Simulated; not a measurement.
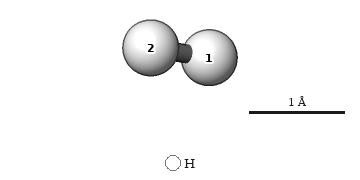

**Figure 1.** The input geometry (ball-and-stick view, seen at a tilt; atoms are numbered from 1 in the order of the input). Bond lengths as drawn: H–H 0.75 Å.

Run report: H2, geometry relaxation

H2, computed with RKS PBE0-D4/def2-TZVP.

Figures and captions count atoms from 1; the log counts them from 0 in places.

**The input**
```yaml
crystal:
  periodic: [false, false, false]
  atoms:
    - {symbol: H, position_ang: [-1.269199, 1.386432, -0.894156]}
    - {symbol: H, position_ang: [-0.618133, 1.741496, -0.804054]}
basis:
  gaussian: {orbitals: def2-TZVP}
hamiltonian: {xc: pbe0, dispersion: d4}
relax: {f_tol: 0.005, max_steps: 200}
```

Command:
```bash
dft run in.yaml --threads 4 --pin off --events-out ev --progress --plain --max-ram 9574MiB
```

**Output**
```
Functional definition: PBE0
  name "PBE0"
  cite "Adamo & Barone, J. Chem. Phys. 110, 6158 (1999) doi:10.1063/1.478522"
  cite "Perdew, Burke & Ernzerhof, Phys. Rev. Lett. 77, 3865 (1996) doi:10.1103/PhysRevLett.77.3865"
  parent pbe
  parameter a = 0.25
  parameter kappa = 0.804
  parameter beta = 0.06672455060314922
  exchange = (1 - a)*pbe_x(kappa = kappa, mu = beta*pi^2/3) + a*exact_x
  correlation = pbe_c(beta = beta)
88 factors; their error is unknown
mean field evaluation 1: about -31.7045 eV, gradient 5.0e0 eV
mean field evaluation 2: about -31.7888 eV, gradient 7.3e-1 eV
mean field evaluation 4: about -31.7886 eV, gradient 6.0e-2 eV
mean field evaluation 8: about -31.7886 eV, gradient 1.7e-5 eV
mean field -31.78863693 eV, -1.1682108600 hartree, gradient 1.7e-5 eV, S^2 0.000000; 0 other end points of the search recorded, 0 dependent functions left out
the calculation of the forces begins
reference -31.78865280 eV, -1.1682114432 hartree; 1, 1 occupied and 11, 11 virtual orbitals, 88 factors
relax step   1: F+E_penalty+E_count = -31.79024378 eV  Δ(F+E_penalty+E_count) = +0.000e0 eV  max|allowed force component| = 2.912e-2 eV/Å  Δτ_max = 0.0000 Å  (15 SCF iters, accepted)
these checks for a lower state are left out or cut short: starts, cluster_reference, orbital_swaps, neighbouring_geometries, increment
88 factors; their error is unknown
mean field -31.78865274 eV, -1.1682114411 hartree, gradient 6.5e-5 eV, S^2 0.000000; 0 other end points of the search recorded, 0 dependent functions left out
the calculation of the forces begins
reference -31.78866860 eV, -1.1682120241 hartree; 1, 1 occupied and 11, 11 virtual orbitals, 88 factors
relax step   2: F+E_penalty+E_count = -31.79025929 eV  Δ(F+E_penalty+E_count) = -1.551e-5 eV  max|allowed force component| = 7.234e-4 eV/Å  Δτ_max = 0.0005 Å  (12 SCF iters, accepted)
88 factors; their error is unknown
mean field evaluation 16: about -31.7887 eV, gradient 6.5e-5 eV
mean field -31.78865274 eV, -1.1682114411 hartree, gradient 6.5e-5 eV, S^2 0.000000; 1 other end points of the search recorded, 0 dependent functions left out
the calculation of the forces begins
reference -31.78866860 eV, -1.1682120241 hartree; 1, 1 occupied and 11, 11 virtual orbitals, 88 factors
Total energy: -31.79027515 eV, -1.1682710636 hartree
Atom 0 at    -1.268805     1.386647    -0.894101 Å, force     0.000723     0.000395     0.000100 eV/Å
Atom 1 at    -0.618527     1.741281    -0.804109 Å, force    -0.000723    -0.000395    -0.000100 eV/Å
Dipole moment:    -0.000000    -0.000000     0.000000 e Å
```

**Trajectory as extended XYZ (Å, eV, eV/Å), 2 frames, from step=1 to step=2**
```
2
Properties=species:S:1:pos:R:3:forces:R:3 step=1 energy=-31.79024
H    -1.2692    1.3864   -0.8942    0.0291   0.0159   0.0040
H    -0.6181    1.7415   -0.8041   -0.0291  -0.0159  -0.0040
2
Properties=species:S:1:pos:R:3:forces:R:3 step=2 energy=-31.79026
H    -1.2688    1.3866   -0.8941    0.0007   0.0004   0.0001
H    -0.6185    1.7413   -0.8041   -0.0007  -0.0004  -0.0001
```

**Key numbers**

| quantity | value |
| --- | --- |
| outcome | converged |
| total energy | −31.7903 eV |
| mean-field energy | −31.7887 eV |
| dispersion energy | −0.0016 eV |
| SCF solution under orbital rotations | stable |
| largest force (length of the vector) at the end | 0.001 eV/Å |
| dipole moment | 0.00 D |
| hardware | 4 threads of Arm Neoverse V2, 23 GiB of memory available, shared host |
| peak memory | 0.39 GiB |

Run time: the PBE0-D4/def2-TZVP relaxation behind this (2 atoms in its input) needed 0.1 s of wall time on 4 threads of Arm Neoverse V2. The machine was shared, and the program was a development build.
